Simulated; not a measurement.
# Energy of PtS2 along an even scaling of the cell

System: PtS2 (3 atoms in the cell).
Method: DFT PBE+D3(BJ), scalar-relativistic, plane waves, PAW, PAW set soft_1, no spin polarisation.

The 7 runs differ only in the geometry, by an even scaling of the cell at fixed fractional positions. The structure derives from an entry of the Crystallography Open Database.

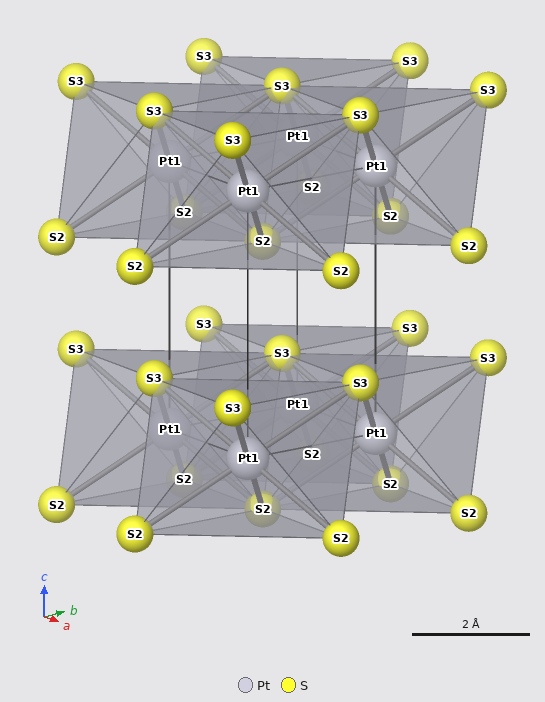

Figure 1. The structure of run 4 (polyhedral view of the cell of the calculation, set on other vectors, seen slightly off an axis; polyhedra are completed across the faces of the cell; atoms are numbered from 1 in the order of the input).

### Input of run 4
```yaml
crystal:
  lattice:
    - [3.5832742325, 0.0, 0.0]
    - [-1.7916371163, 3.1032065141, 0.0]
    - [0.0, 0.0, 4.6628322088]
  atoms:
    - { symbol: Pt, position: [0.0, 0.0, 0.0] }
    - { symbol: S, position: [0.3141330167, 0.6666666667, 0.2587415406] }
    - { symbol: S, position: [0.6858669833, 0.3333333333, 0.7412584594] }
basis:
  ecutwfc: 420
kpoints:
  mp_grid: { grid: [12, 12, 8] }
hamiltonian:
  xc: pbe
  pseudopotentials: { kind: paw, paw: { folder: soft_1 } }
  dispersion: d3bj
scf:
  occupations: { method: gaussian, width: 0.03 }
output:
  forces: true
  stress: true
  eigenvalues: true
```

Command:
```bash
dft run input.yaml --threads 1 --pin off --max-ram 2048MiB --backend cpu --events-out ev --progress --plain --runs-dir out
```

Lattice vectors (Å) and fractional positions of run 4:
```
   3.583274    0.000000    0.000000
  -1.791637    3.103207    0.000000
   0.000000    0.000000    4.662832
Pt  0.000000  0.000000  0.000000
S   0.314133  0.666667  0.258742
S   0.685867  0.333333  0.741258
```

Run 5 differs from it as follows:
```diff
-    - [3.5832742325, 0.0, 0.0]
-    - [-1.7916371163, 3.1032065141, 0.0]
-    - [0.0, 0.0, 4.6628322088]
+    - [3.6130154086, 0.0, 0.0]
+    - [-1.8065077043, 3.1289631281, 0.0]
+    - [0.0, 0.0, 4.7015337161]
```

### Results, with one run withheld

```tsv
run	volume per atom (Å³)	free energy per atom, from the lowest run given (meV)	pressure (GPa)
1	16.019	53.89	14.13
2	16.432	24.21	9.03
3	16.856	6.46	4.46
4	17.283	0.00	0.48
5	17.717	?	?
6	18.163	16.43	−6.13
7	18.612	37.45	−8.82
```

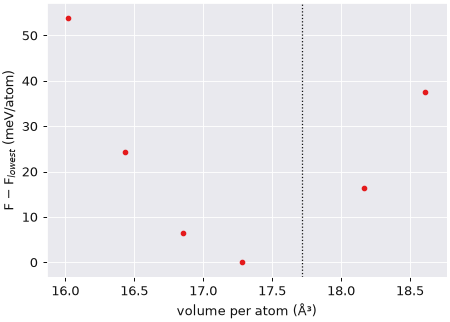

Figure 2. Free energy per atom of the runs given; the dotted line marks run 5.

Estimate the energy of run 5 from the others.

A cubic polynomial in V^(−2/3) (the Birch–Murnaghan form), fitted to the 6 runs given, misses them by at most 0.03 meV per atom. With x = V^(−2/3) − 0.15015 Å⁻², it reads F = 0.54781 + 1418.7 x + 8.123e+05 x² + 2.1912e+06 x³ (meV per atom). At run 5 it gives 3.57 meV per atom, and the run itself gives 3.56. The slope of the fit gives a pressure −dF/dV of −3.02 GPa there, and the run prints −3.02 GPa. The fit has its minimum at 17.339 Å³ per atom, where V d²F/dV² gives 148 GPa. Cell shape and fractional positions are held, so this is the stiffness under even scaling; the relaxed bulk modulus wasn't computed.

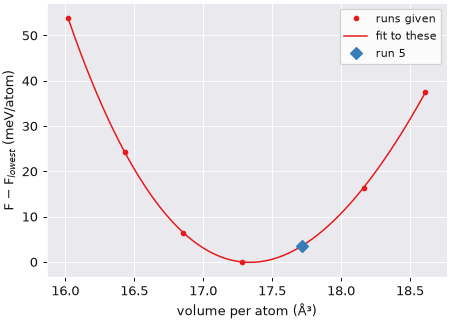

Figure 3. The fit and the withheld run.

### Output, shortened to warnings, some set-up lines, iterations and results (run 5)
```
Basis set: ecut = 420 eV, 1011 PW (Γ), exchange–correlation on 50×50×64 points (8 copies of the dense FFT grid, shifted against one another)
Symmetry: 2 space group operations
k-points: 580 of 1152
Initial density: superposition of atomic densities (chi_scale 0.1, normalization cell, long waves kept (reshape's long-wave potential 0.01 eV rms))
[...]
SCF iter   1: F=—  HF=-14331.598994 eV  |F-HF|=—  |Δ(HF+E_count)|=         —  Δρ=7.69e-2  dr2=2.79e0  ethr=3.10e-3  ⟨swp⟩=6.4  Hψ=61716  notcnv=0
SCF iter   2: F=—  HF=-14331.187607 eV  |F-HF|=—  |Δ(HF+E_count)|=   4.11e-1  Δρ=3.62e-2  dr2=5.61e-1  ethr=3.10e-3  ⟨swp⟩=2.6  Hψ=20697  notcnv=0
SCF iter   3: F=—  HF=-14331.099601 eV  |F-HF|=—  |Δ(HF+E_count)|=   8.80e-2  Δρ=4.97e-3  dr2=7.64e-3  ethr=1.87e-3  ⟨swp⟩=2.8  Hψ=17834  notcnv=0
SCF iter   4: F=—  HF=-14331.100629 eV  |F-HF|=—  |Δ(HF+E_count)|=   1.03e-3  Δρ=7.59e-4  dr2=3.25e-4  ethr=2.55e-5  ⟨swp⟩=2.2  Hψ=23341  notcnv=0
SCF iter   5: F=—  HF=-14331.100830 eV  |F-HF|=—  |Δ(HF+E_count)|=   2.01e-4  Δρ=2.41e-4  dr2=3.79e-5  ethr=1.08e-6  ⟨swp⟩=2.2  Hψ=17740  notcnv=0
SCF iter   6: F=—  HF=-14331.100835 eV  |F-HF|=—  |Δ(HF+E_count)|=   4.80e-6  Δρ=4.88e-5  dr2=1.50e-6  ethr=1.26e-7  ⟨swp⟩=2.1  Hψ=16634  notcnv=0
SCF iter   7: F=-14331.100837 eV  HF=-14331.100837 eV  |F-HF|=5.50e-8  |Δ(HF+E_count)|=   2.38e-6  Δρ=8.09e-6  dr2=3.33e-8  ethr=3.33e-10  ⟨swp⟩=8.0  Hψ=61088  notcnv=0
SCF 1 converged in 7 iterations: F = -14331.100837 eV  dr2 = 3.33e-8
SCF converged after 7 iterations
Free energy (F): -14331.100837 eV
Harris-Foulkes:  -14331.100837 eV  (|F-HF|=5.50e-8)
Internal energy: -14331.100806 eV  (E = F + TS)
E sigma→0 (E₀):  -14331.100821 eV
Entropy (-TS):   -0.000031 eV (-0.010 meV/atom)
Fermi energy:    11.911967 eV
--- Per-component energies (eV) ---
  E_band       = -298.306774
  E_kinetic    = 805.089497
  E_local      = -2789.311408  (includes V_loc(G=0)·N_el)
  E_nonlocal   = 272.049662
  E_hartree    = 1093.088170
  E_xc         = -409.390131
  E_vxc        = -435.931748  (∫ρ·V_xc dr)
  E_paw        = -10700.367259  (= ΣΔE_a)
  E_vpaw       = -336.379502  (= ΣTr[D̂ρ^β])
  E_aug_tail   = 0.001118  (compensation charges beyond the density's cutoff)
  E_ewald      = -2600.940183
  E_disp       = -1.320273  (pairwise vdW)
  E_smearing   = -0.000031  (= −TS)
  E_closure    = -0.000000  (closes the sum)
  Σ components = -14331.100837   (vs F -14331.100837, Δ=0.00e0)
--- Forces (eV/Å), atoms counted from 1 ---
  atom   1  Pt     0.00000000     0.00000000     0.00000000
  atom   2  S      0.63524076    -0.05158988    -0.20036794
  atom   3  S     -0.63524076     0.05158988     0.20036794
  max |Σ_I F_I| component: 0.00e0 eV/Å
--- Stress (GPa, compression-positive) ---
       -3.296106      -1.720516       3.823894
       -1.720516      -3.714352      -0.359238
        3.823894      -0.359238      -2.059702
  P = ⅓ Tr σ = -3.0234 GPa (-30.234 kbar)
```

Notes: Spin–orbit coupling is left out, which matters for Pt.

Run times: 7 timed runs behind this (PBE+D3(BJ) single point; inputs of 3 atoms) took 9.2 to 11 s of wall time each (median 9.5 s), on one thread of AMD EPYC 9R45 (Zen 5). The hosts were shared with other jobs. The program was a development build.
